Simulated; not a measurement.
# KCeS2: what the fields show

Input file:

```
crystal:
  lattice:
    - [2.1179186841, 1.2227809224, 7.3250765712]
    - [-2.1179186841, 1.2227809224, 7.3250765712]
    - [0.0, -2.4455618448, 7.3250765712]
  atoms:
    - { symbol: Ce, position: [0.0, 0.0, 0.0], spin: 1.0 }
    - { symbol: K, position: [0.5, 0.5, 0.5] }
    - { symbol: S, position: [0.73611808, 0.73611808, 0.73611808] }
    - { symbol: S, position: [0.26388192, 0.26388192, 0.26388192] }
hamiltonian:
  xc: lda
  pseudopotentials: { kind: paw }
magnetization:
  spin_polarized: true
kpoints:
  mp_grid: { grid: [7, 7, 7] }
  band_path:
    path:
      - [[0.0, 0.0, 0.0], [0.5, 0.0, 0.0], [0.5, 0.1852439289, -0.1852439289]]
      - [[0.8147560711, 0.5, 0.1852439289], [0.5, 0.5, 0.5], [0.0, 0.0, 0.0], [0.3426219645, 0.0, -0.3426219645]]
      - [[0.6573780355, 0.3426219645, 0.0], [0.5, 0.5, 0.0], [0.6573780355, 0.6573780355, 0.1852439289], [0.5, 0.5, 0.5]]
      - [[0.5, 0.0, 0.0], [0.8147560711, 0.3426219645, 0.3426219645]]
    npoints: 14
scf:
  occupations: { method: fermi_dirac, width: 0.05 }
  n_extra_bands: 10
output:
  forces: true
  stress: true
  eigenvalues: true
  fatbands: true
  write_density: true
  write_potential: true
  elf: true
  volumetric_format: npy
```

Run with:

```sh
dft run input.yaml --threads 2 --pin off --max-ram 5632MiB --backend cpu --events-out ev --progress --plain --runs-dir out
```

Below, planes, directions and counts refer to the conventional cell (a = 4.24 Å, b = 4.24 Å, c = 21.98 Å, α = 90.00°, β = 90.00°, γ = 120.00°).

Space group R-3m; a structure from a database of computed crystals, not necessarily the ambient phase; computed pressure about −4 GPa in this cell; the SCF solution may not be the lowest one; no Hubbard U on the f states and no spin–orbit coupling; spin-polarised.

Theory: Kohn-Sham DFT of a periodic cell, LDA, built-in PAW.

The density is the valence pseudo-density of a PAW calculation; it isn't the true density close to the nuclei.

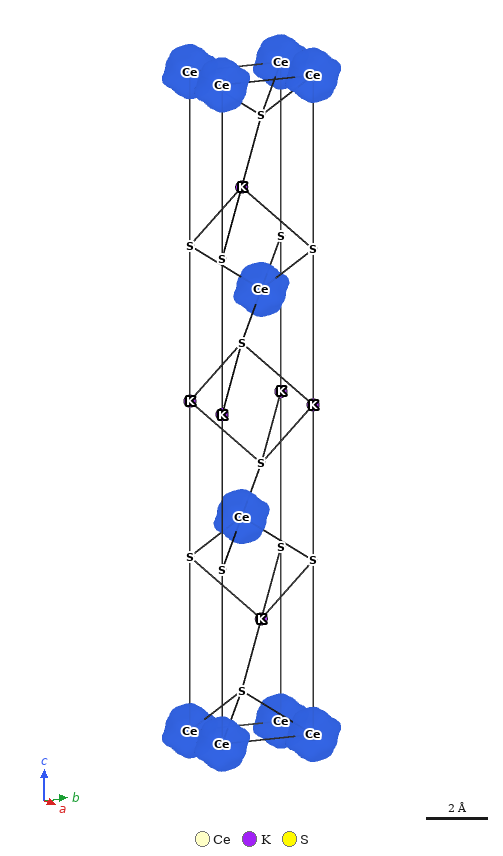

Figure 1. Isosurfaces of the spin density (up minus down) at +0.06 (blue) and −0.06 e/Å³ (red), seen slightly off an axis. Sticks mark near contacts.

**Where is the spin, and how is it ordered?**

The spin density sits on Ce: +0.9 μB (×3) in one cell of 12 atoms: parallel moments, as they must be, since the calculation's own cell holds one magnetic site. The cell of the calculation (4 atoms) carries 1.0 μB of net spin moment. Only one sign reaches the isovalue.

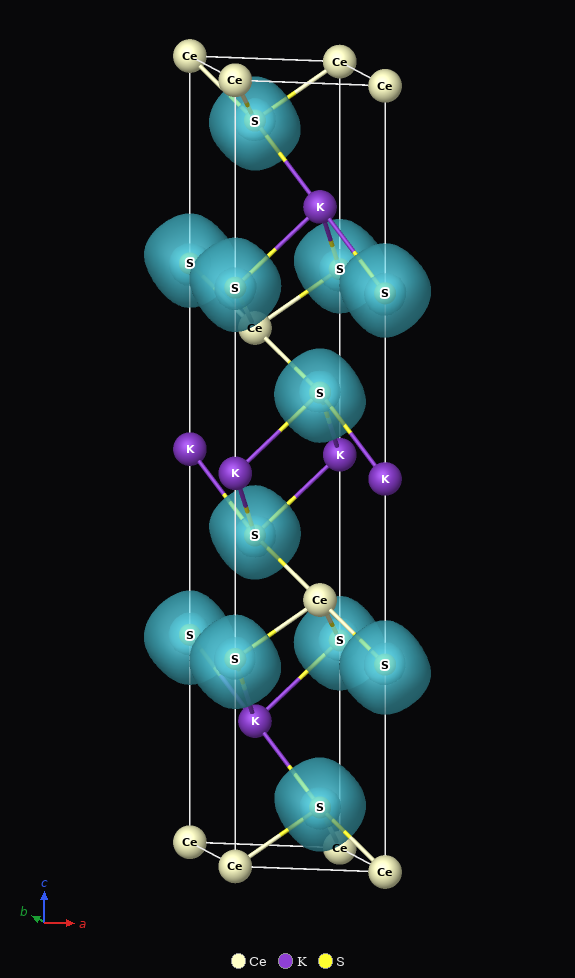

Figure 2. Isosurface of the electron localisation function at 0.75 (cyan), seen slightly off an axis. Only the valence region is drawn (cores and ρ < 0.01 e/Å³ removed). Sticks mark near contacts.

**What do the ELF domains correspond to?**

The surface consists of six regions wrapped around S (the valence shell of each), counted in one cell of 12 atoms. Any copies at cell faces, edges or corners count once.


Ce–S (2.88 Å): the ELF peaks at about 0.85 in the valence shell of S, 0.8 Å from its nucleus, and drops to about 0.20 between the two atoms (no shared electron pair shows on this line). K–S (3.25 Å): the ELF peaks at about 0.85 in the valence shell of S, 0.9 Å from its nucleus, and drops to about 0.05 between the two atoms: no localised pair shows between them.

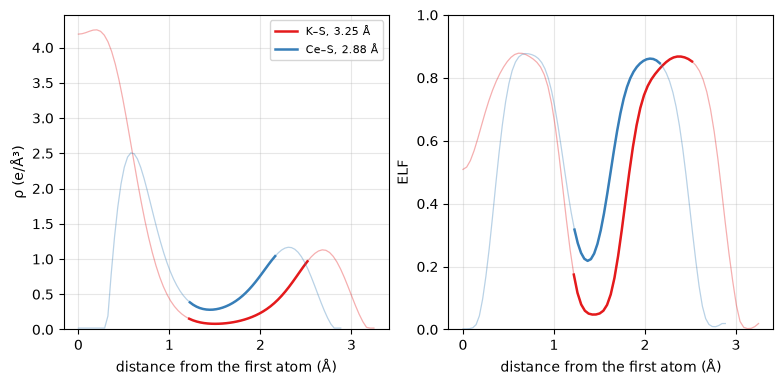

Figure 3. Valence charge density (pseudo) and electron localisation function along straight lines between neighbouring atoms. Thin, pale parts lie inside the atomic spheres.

**What can be read from the curves?**

K–S (3.25 Å): ρ is about 0.09 e/Å³ halfway; the ELF peaks at about 0.85 in the valence shell of S, 0.9 Å from its nucleus, and drops to about 0.05 between the two atoms: no shared electron pair shows on this line.
Ce–S (2.88 Å): ρ at the midpoint is about 0.28 e/Å³; the ELF peaks at about 0.85 in the valence shell of S, 0.8 Å from its nucleus, and drops to about 0.20 between the two atoms: no shared electron pair shows on this line.
